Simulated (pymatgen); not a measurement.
# X-ray and neutron powder patterns of BaTiO₃

BaTiO₃ in the cubic space group Pm3̄m, with a = 4.006 Å. Both patterns were computed from this one structure by kinematic theory, for Cu Kα radiation (1.5418 Å) and neutrons of 1.594 Å (nuclear scattering alone). The axis d doesn’t depend on the wavelength, so lines of the same planes stand at the same place.

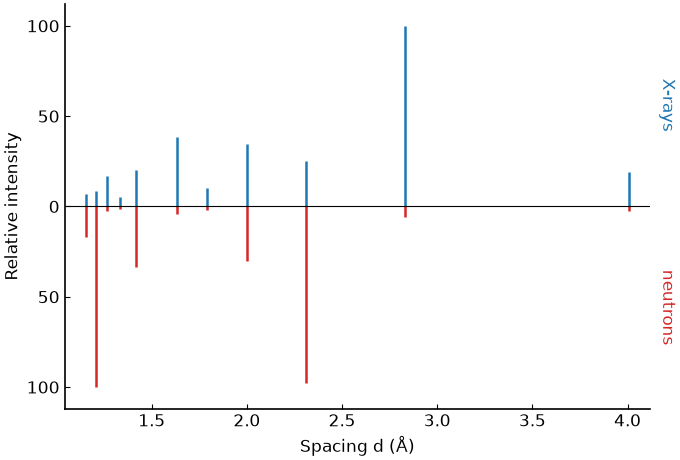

In the range that both cover, (110) (d = 2.833 Å) is the strongest line with X-rays and (311) (d = 1.208 Å) with neutrons. (311) goes from 8 % with X-rays to 100 % with neutrons. (110) goes from 100 % with X-rays to 6 % with neutrons. X-rays scatter from electrons, so Ba with 56 of them outweighs O with 8, and the atoms' scattering falls off towards small d. Neutrons scatter from nuclei, without such a fall-off, and with scattering lengths that have nothing to do with the number of electrons: 5.1 fm for Ba, −3.4 fm for Ti and 5.8 fm for O. The negative sign of Ti means a phase opposite to that of the other nuclei. Both patterns are scaled to their strongest line in the range shown; lines under about 2 % are missing.

Measured cost of the runs behind these results (pymatgen, BaTiO3), all on 1 thread of Arm Neoverse N1, shared host:

| run | wall time |
| --- | --- |
| X-ray powder pattern | 7.1 s |
| neutron powder pattern | 5.6 s |
